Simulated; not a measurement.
# Which phonons couple to the electrons of Cs

Cs, cubic, space group Im3̄m (No. 229), with a = 6.159 Å. Computed with PBE: phonons by linear response on 4 × 4 × 4 wavevectors and couplings interpolated to a 24 × 24 × 24 mesh, at the computed lattice constants.

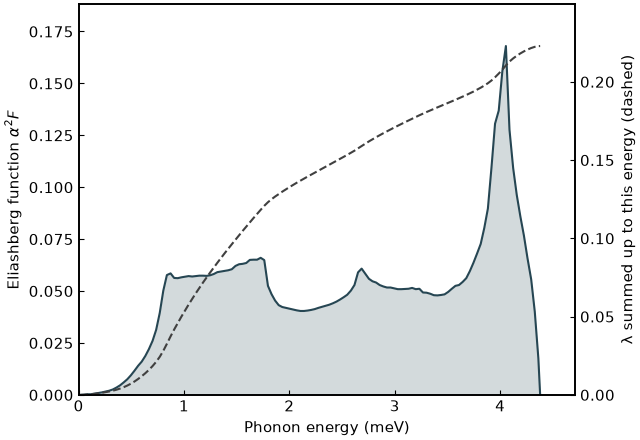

α²F counts the phonons at each energy, weighted by how strongly they scatter electrons at the Fermi level; λ is twice the integral of α²F(ω)/ω. The dashed line ends at λ = 0.22. Half of it comes from phonons under 1.6 meV, although α²F peaks at 4.1 meV: each phonon counts with one over its energy. The logarithmic mean of the phonon energies, weighted by the coupling, is 1.6 meV.

The run (DFPT phonons and electron-phonon coupling, PBE, Cs, 1 atom, k-mesh 12×12×12, cutoff 420 eV, q-mesh 4×4×4, dense mesh 24×24×24) took 62 s on 1 × NVIDIA GB200 (shared by up to 2 runs) with 16 threads of Arm Neoverse V2, shared host.
